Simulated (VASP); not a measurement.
# Single-point calculation of MoS2

System: MoS2 (P-6m2, 3 atoms in the cell).
Method: DFT, plane waves, PAW, settings varied from a PBE run (VASP 6.6.1).

The structure derives from a Materials Project entry. The geometry comes from this level: r2scan-rvv10 (a point of a series of strains).

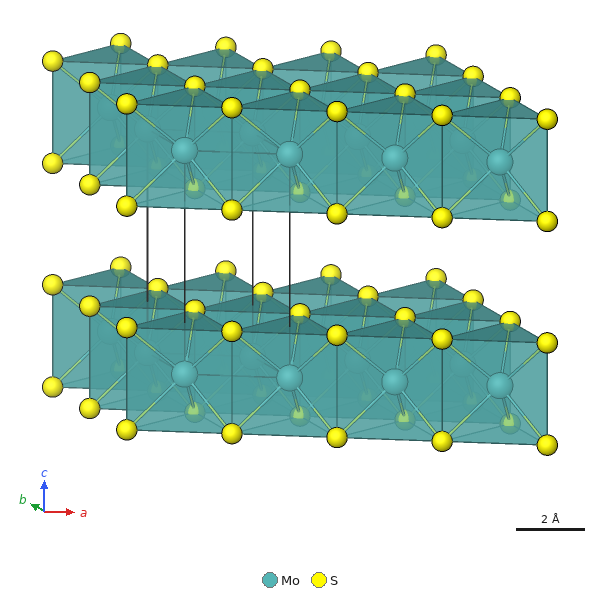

*The input geometry (polyhedral view of the cell of the calculation, repeated 3 × 2 × 1, seen slightly off an axis; polyhedra are completed across the faces of the cell).*

## INCAR
```
ENCUT = 520.000000
SIGMA = 0.020000
EDIFF = 1.00e-07
GGA = PE
PREC = Accurate
IBRION = -1
ISIF = 2
ISMEAR = -1
NBANDS = 20
NSW = 0
LASPH = .TRUE.
LCHARG = .FALSE.
LWAVE = .FALSE.
LREAL = .FALSE.
NELECT = 26.5
ALGO = Damped
TIME = 0.2
NELM = 82
```

## KPOINTS
```
KPOINTS created by Atomic Simulation Environment
0
Gamma
12 12 4
0 0 0
```

## POSCAR
```
Mo S
 1.0000000000000000
     3.1709589631696486    0.0000000000000000    0.0000000000000000
    -1.5854794815848243    2.7461310164628805    0.0000000000000000
     0.0000000000000000    0.0000000000000000    6.8100136477380895
 Mo  S
   1   2
Cartesian
  0.0000000000000000 -0.0000000000000001  0.0000000000000000
  0.0000000000000001  1.8307540109752536  1.5562807339152809
  0.0000000000000001  1.8307540109752536  5.2537329138228088
```

Run on 1 CPU thread, shared host.

Launch command:
```bash
mpirun -np 1 vasp_std
```

## OSZICAR
```
N       E                     dE             d eps       ncg     rms           ort
DAV:   1     0.299387449981E+03    0.29939E+03   -0.13717E+04  1140   0.130E+03
DAV:   2     0.303411421094E+02   -0.26905E+03   -0.26052E+03  1140   0.386E+02
DAV:   3    -0.103810912684E+02   -0.40722E+02   -0.39224E+02  1140   0.151E+02
DAV:   4    -0.172669616856E+02   -0.68859E+01   -0.66762E+01  1140   0.575E+01
DAV:   5    -0.187763171927E+02   -0.15094E+01   -0.14630E+01  1140   0.224E+01
SDA:   6    -0.151082360924E+02    0.36681E+01   -0.30171E+01  1140   0.151E+02   0.000E+00
DMP:   7    -0.170975197993E+02   -0.19893E+01   -0.99909E+00  1140   0.245E+01   0.489E+01
DMP:   8    -0.173794065171E+02   -0.28189E+00   -0.32476E+00  1140   0.290E+01  -0.246E+01
DMP:   9    -0.175905532991E+02   -0.21115E+00   -0.49626E+00  1140   0.222E+01   0.504E+00
DMP:  10    -0.178774441002E+02   -0.28689E+00   -0.93035E-01  1140   0.299E+00   0.319E+00
DMP:  11    -0.178847287525E+02   -0.72847E-02   -0.73661E-01  1140   0.574E+00  -0.396E+00
DMP:  12    -0.179419884265E+02   -0.57260E-01   -0.80110E-01  1140   0.298E+00   0.198E+00
DMP:  13    -0.179862503085E+02   -0.44262E-01   -0.13132E-01  1140   0.489E-01   0.323E-01
DMP:  14    -0.179902486024E+02   -0.39983E-02   -0.17703E-01  1140   0.103E+00  -0.280E-01
DMP:  15    -0.180042664001E+02   -0.14018E-01   -0.12465E-01  1140   0.364E-01   0.499E-01
DMP:  16    -0.180112553975E+02   -0.69890E-02   -0.33433E-02  1140   0.134E-01   0.646E-02
DMP:  17    -0.180135747780E+02   -0.23194E-02   -0.40803E-02  1140   0.172E-01   0.610E-02
DMP:  18    -0.180166127359E+02   -0.30380E-02   -0.18255E-02  1140   0.402E-02   0.984E-02
DMP:  19    -0.180176419256E+02   -0.10292E-02   -0.65888E-03  1140   0.272E-02   0.110E-02
DMP:  20    -0.180181789588E+02   -0.53703E-03   -0.69280E-03  1140   0.240E-02   0.204E-02
DMP:  21    -0.180186712087E+02   -0.49225E-03   -0.23356E-03  1140   0.421E-03   0.144E-02
DMP:  22    -0.180188032011E+02   -0.13199E-03   -0.11246E-03  1140   0.489E-03   0.141E-03
DMP:  23    -0.180188932819E+02   -0.90081E-04   -0.89963E-04  1140   0.279E-03   0.329E-03
DMP:  24    -0.180189507997E+02   -0.57518E-04   -0.21931E-04  1140   0.489E-04   0.117E-03
DMP:  25    -0.180189628375E+02   -0.12038E-04   -0.17018E-04  1140   0.813E-04   0.722E-05
DMP:  26    -0.180189757575E+02   -0.12920E-04   -0.10343E-04  1140   0.284E-04   0.449E-04
DMP:  27    -0.180189811570E+02   -0.53995E-05   -0.21299E-05  1140   0.840E-05   0.433E-05
DMP:  28    -0.180189823134E+02   -0.11564E-05   -0.27841E-05  1140   0.129E-04   0.199E-05
DMP:  29    -0.180189843678E+02   -0.20544E-05   -0.13288E-05  1140   0.325E-05   0.653E-05
DMP:  30    -0.180189851343E+02   -0.76649E-06   -0.49786E-06  1140   0.217E-05   0.615E-06
DMP:  31    -0.180189855488E+02   -0.41456E-06   -0.53384E-06  1140   0.191E-05   0.146E-05
DMP:  32    -0.180189859265E+02   -0.37770E-06   -0.20439E-06  1140   0.433E-06   0.113E-05
DMP:  33    -0.180189860577E+02   -0.13119E-06   -0.12217E-06  1140   0.470E-06   0.271E-06
DMP:  34    -0.180189861698E+02   -0.11209E-06   -0.93299E-07  1140   0.255E-06   0.406E-06
DMP:  35    -0.180189862439E+02   -0.74136E-07   -0.32021E-07  1140   0.657E-07   0.182E-06
   1 F= -.18018986E+02 E0= -.18015853E+02  d E =-.626740E-02
```

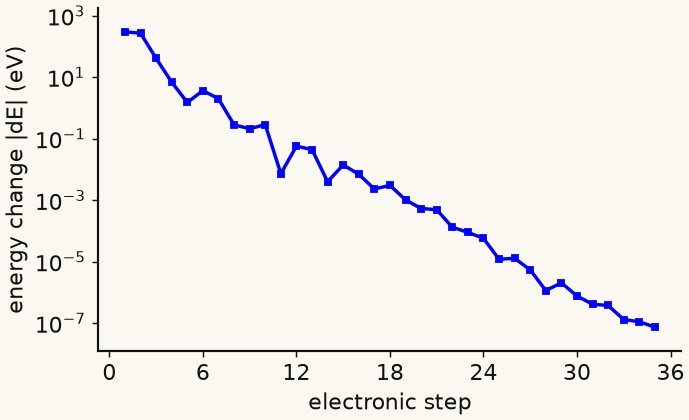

*Convergence of the self-consistent field: energy change |dE| against the electronic step.*

It takes 35 electronic steps. The density is held fixed in the first few steps, and dE rises again when its update begins.

## Parts of OUTCAR
```
k-points           NKPTS =     57   k-points in BZ     NKDIM =     57   number of bands    NBANDS=     20

   NELECT =      26.5000    total number of electrons

   dimension x,y,z NGX =    24 NGY =   24 NGZ =   54
   dimension x,y,z NGXF=    48 NGYF=   48 NGZF=  108

  energy-cutoff  :      520.00
  volume of cell :       59.30
      direct lattice vectors                 reciprocal lattice vectors
     3.170958963  0.000000000  0.000000000     0.315362012  0.182074343  0.000000000
    -1.585479482  2.746131016  0.000000000     0.000000000  0.364148686  0.000000000
     0.000000000  0.000000000  6.810013648     0.000000000  0.000000000  0.146842584

 k-points in reciprocal lattice and weights: KPOINTS created by Atomic Simulation Env
   0.00000000  0.00000000  0.00000000       0.002
   0.08333333  0.00000000  0.00000000       0.010
   0.16666667  0.00000000  0.00000000       0.010
   0.25000000 -0.00000000  0.00000000       0.010
   0.33333333  0.00000000  0.00000000       0.010
   0.41666667  0.00000000  0.00000000       0.010
   0.50000000 -0.00000000  0.00000000       0.005
   0.08333333  0.08333333  0.00000000       0.010
   0.16666667  0.08333333  0.00000000       0.021
   0.25000000  0.08333333  0.00000000       0.021
   0.33333333  0.08333333  0.00000000       0.021
   0.41666667  0.08333333  0.00000000       0.021
   0.16666667  0.16666667  0.00000000       0.010
   0.25000000  0.16666667  0.00000000       0.021
   0.33333333  0.16666667  0.00000000       0.021
   0.41666667  0.16666667  0.00000000       0.010
   0.25000000  0.25000000  0.00000000       0.010
   0.33333333  0.25000000  0.00000000       0.021
   0.33333333  0.33333333  0.00000000       0.003
   0.00000000  0.00000000  0.25000000       0.003
   0.08333333  0.00000000  0.25000000       0.021
   0.16666667  0.00000000  0.25000000       0.021
   0.25000000 -0.00000000  0.25000000       0.021
   0.33333333  0.00000000  0.25000000       0.021
   0.41666667  0.00000000  0.25000000       0.021
   0.50000000 -0.00000000  0.25000000       0.010
   0.08333333  0.08333333  0.25000000       0.021
   0.16666667  0.08333333  0.25000000       0.042
   0.25000000  0.08333333  0.25000000       0.042
   0.33333333  0.08333333  0.25000000       0.042
   0.41666667  0.08333333  0.25000000       0.042
   0.16666667  0.16666667  0.25000000       0.021
   0.25000000  0.16666667  0.25000000       0.042
   0.33333333  0.16666667  0.25000000       0.042
   0.41666667  0.16666667  0.25000000       0.021
   0.25000000  0.25000000  0.25000000       0.021
   0.33333333  0.25000000  0.25000000       0.042
   0.33333333  0.33333333  0.25000000       0.007
   0.00000000  0.00000000  0.50000000       0.002
   0.08333333  0.00000000  0.50000000       0.010
   0.16666667  0.00000000  0.50000000       0.010
   0.25000000 -0.00000000  0.50000000       0.010
   0.33333333  0.00000000  0.50000000       0.010
   0.41666667  0.00000000  0.50000000       0.010
   0.50000000 -0.00000000  0.50000000       0.005
   0.08333333  0.08333333  0.50000000       0.010
   0.16666667  0.08333333  0.50000000       0.021
   0.25000000  0.08333333  0.50000000       0.021
   0.33333333  0.08333333  0.50000000       0.021
   0.41666667  0.08333333  0.50000000       0.021
   0.16666667  0.16666667  0.50000000       0.010
   0.25000000  0.16666667  0.50000000       0.021
   0.33333333  0.16666667  0.50000000       0.021
   0.41666667  0.16666667  0.50000000       0.010
   0.25000000  0.25000000  0.50000000       0.010
   0.33333333  0.25000000  0.50000000       0.021
   0.33333333  0.33333333  0.50000000       0.003

 E-fermi :   7.8171

 k-point     1 :       0.0000    0.0000    0.0000
  band No.  band energies     occupation
      1     -54.7718      2.00000
      2     -28.9627      2.00000
      3     -28.7242      2.00000
      4     -28.7242      2.00000
      5      -8.5237      2.00000
      6      -7.1008      2.00000
      7      -0.2855      2.00000
      8       3.1632      2.00000
      9       3.1632      2.00000
     10       4.2794      2.00000
     11       4.2794      2.00000
     12       4.4545      2.00000
     13       5.3404      2.00000
     14       8.5698      0.00000
     15       8.5698      0.00000
     16       8.7625      0.00000
     17       8.7625      0.00000
     18      11.6486      0.00000
     19      13.1231      0.00000
     20      15.6906      0.00000

 k-point     2 :       0.0833    0.0000    0.0000
  band No.  band energies     occupation
      1     -54.7692      2.00000
      2     -28.9573      2.00000
      3     -28.7516      2.00000
      4     -28.7304      2.00000
      5      -8.4187      2.00000
      6      -7.0585      2.00000
      7      -0.1665      2.00000
      8       2.9157      2.00000
      9       3.2683      2.00000
     10       3.6776      2.00000
     11       4.1093      2.00000
     12       4.8617      2.00000
     13       5.3396      2.00000
     14       8.4018      0.00000
     15       8.4761      0.00000
     16       8.6473      0.00000
     17       8.7608      0.00000
     18      12.1128      0.00000
     19      13.3173      0.00000
     20      16.6158      0.00000

 k-point     3 :       0.1667    0.0000    0.0000
  band No.  band energies     occupation
      1     -54.7618      2.00000
      2     -28.9425      2.00000
      3     -28.8258      2.00000
      4     -28.7472      2.00000
      5      -8.1198      2.00000
      6      -6.9382      2.00000
      7       0.1419      2.00000
      8       2.3369      2.00000
      9       2.9414      2.00000
     10       3.5589      2.00000
     11       3.7110      2.00000
     12       4.9304      2.00000
     13       5.2462      2.00000
     14       7.8098      1.18462
     15       8.3875      0.00000
     16       8.5369      0.00000
     17       9.1981      0.00000
     18      12.8446      0.00000
     19      14.2683      0.00000
     20      15.6390      0.00000

 k-point     4 :       0.2500   -0.0000    0.0000
  band No.  band energies     occupation
      1     -54.7517      2.00000
      2     -28.9259      2.00000
      3     -28.9222      2.00000
      4     -28.7702      2.00000
      5      -7.6760      2.00000
      6      -6.7612      2.00000
      7       0.4324      2.00000
      8       1.7660      2.00000
      9       2.2023      2.00000
     10       3.2670      2.00000
     11       3.9577      2.00000
     12       4.6477      2.00000
     13       4.9309      2.00000
     14       7.6146      1.99992
     15       8.1522      0.00000
     16       8.9694      0.00000
     17       9.6507      0.00000
     18      12.9608      0.00000
     19      14.3925      0.00000
     20      16.2999      0.00000

 k-point     5 :       0.3333    0.0000    0.0000
  band No.  band energies     occupation
      1     -54.7416      2.00000
      2     -29.0243      2.00000
      3     -28.9018      2.00000
      4     -28.7931      2.00000
      5      -7.1755      2.00000
      6      -6.5661      2.00000
      7       0.3061      2.00000
      8       1.5341      2.00000
      9       1.5395      2.00000
     10       2.8947      2.00000
     11       4.3308      2.00000
     12       4.3410      2.00000
     13       4.6835      2.00000
     14       7.8698      0.13484
     15       8.0700      0.00001
     16       9.4915      0.00000
     17       9.9807      0.00000
     18      13.0024      0.00000
     19      13.8054      0.00000
     20      15.1929      0.00000

 [... the levels of 51 k-points are left out ...]

 k-point    57 :       0.3333    0.3333    0.5000
  band No.  band energies     occupation
      1     -54.7264      2.00000
      2     -29.0239      2.00000
      3     -28.9774      2.00000
      4     -28.8711      2.00000
      5      -6.2588      2.00000
      6      -6.2388      2.00000
      7       0.1993      2.00000
      8       1.0666      2.00000
      9       1.5757      2.00000
     10       2.2921      2.00000
     11       2.6363      2.00000
     12       3.1641      2.00000
     13       5.8483      2.00000
     14       7.5827      1.99998
     15       8.5105      0.00000
     16       9.6756      0.00000
     17      10.6155      0.00000
     18      13.5016      0.00000
     19      14.0569      0.00000
     20      14.1696      0.00000

  Total        6.7475374      6.7475374      7.7975139     -0.0000000     -0.0000000      0.0000000
  in kB      182.3039275    182.3039275    210.6720311     -0.0000000     -0.0000000      0.0000000
  external PRESSURE =     191.7599620 kB  Pullay stress =       0.0000000 kB

 POSITION                                       TOTAL-FORCE (eV/Angst)
 -----------------------------------------------------------------------------------
      0.00000      0.00000      0.00000         0.000000      0.000000      0.000000
      0.00000      1.83075      1.55628        -0.000000     -0.000000      0.581515
      0.00000      1.83075      5.25373        -0.000000      0.000000     -0.581515
 -----------------------------------------------------------------------------------
    total drift:                               -0.000000      0.000000     -0.000000

  FREE ENERGIE OF THE ION-ELECTRON SYSTEM (eV)
  ---------------------------------------------------
  free  energy   TOTEN  =       -18.0189862439 eV

  energy  without entropy=      -18.0127188446  energy(sigma->0) =      -18.01585254
```

## Results in brief

```tsv
quantity	value
outcome	converged
space group (tolerance 0.01 Å)	P-6m2 (187)
electrons treated	26.500
free energy	−18.0190 eV
Fermi energy	7.817 eV
pressure	19.18 GPa
largest force (length of the vector)	0.582 eV/Å
wall time	69 s
peak memory	0.27 GiB
```

Settings chosen away from the usual ones: NELECT changed by +0.5 from the neutral count; ALGO = Damped; TIME = 0.2; NELM = 82. These settings are looser than, or depart from, a standard set-up, so the numbers are not reference values for this system.

Hardware: one MPI rank of Intel Xeon Platinum 8488C. The machine was shared with other jobs.
